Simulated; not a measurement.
# SrAl₂Si₂: density of states by element and shell

SrAl₂Si₂, trigonal, space group P3̄m1 (No. 164), a = 4.190 Å and c = 7.439 Å. An LDA calculation by the program (a plane-wave cutoff of 420 eV and 12 × 12 × 6 k-points); the density of states was taken on 18 × 18 × 8 k-points. Zero is the Fermi level. Much of the empty weight without a curve is what the projection leaves unassigned; part of that should be Sr 4d, which it lacks.

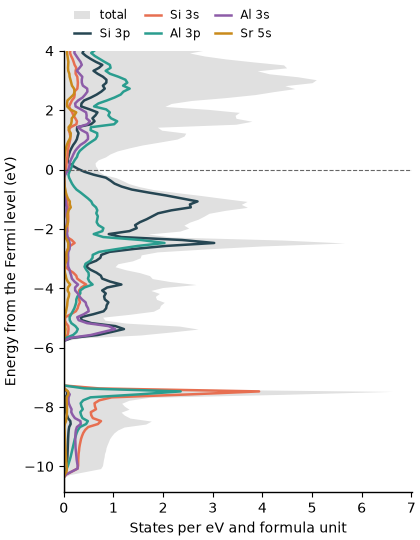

At the Fermi level lie 0.69 states per eV and formula unit, a mix of Si 3p (46 %), Al 3p (20 %) and Al 3s (12 %). From the Fermi level filled states run without a break down to −5.7 eV; the lowest 1 eV of this range is a mix of Si 3p (44 %), Al 3s (35 %) and Al 3p (11 %). The highest peak of filled states in the plot, at about −7.5 eV, is a mix of Si 3s (59 %) and Al 3p (35 %).

Cost of the run (SCF, bands and DOS, LDA, SrAl2Si2, 5 atoms, k-mesh 12×12×6, cutoff 420 eV, dense mesh 18×18×8): 7.7 s of wall time on 4 threads of Intel Xeon Platinum 8488C (Sapphire Rapids), shared host.
